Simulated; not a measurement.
# Al vacancy in AlP: how the atoms around it move

An Al vacancy in AlP, a crystal with space group F4̄3m: charge state +1, in a supercell of 53 atoms. The atoms were relaxed with r²SCAN.

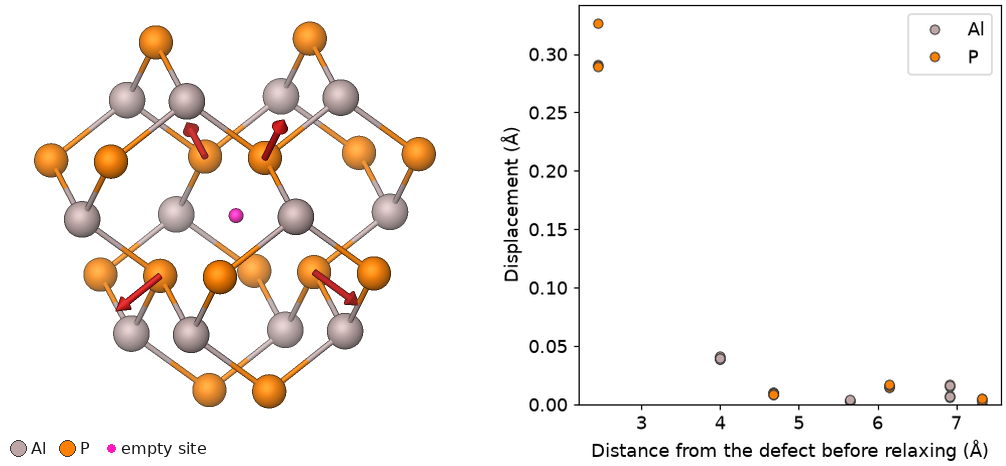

Left: the surroundings of the defect before relaxing, with arrows 5 times as long as the displacements. Right: how far each atom moves.

The nearest neighbours of the empty site are four P. Their distance from it grows from 2.44 to 2.74 Å on average. The largest displacement is 0.33 Å; beyond 6.0 Å, half the shortest distance between a defect and its periodic image, no atom moves by more than 0.02 Å.

Measured cost: 81 s on 8 threads of Intel Xeon 6975P-C (Granite Rapids), shared host (relaxation of atoms, r2SCAN, Al26P27, 53 atoms, charge +1, k-mesh 2×2×2, cutoff 500 eV).
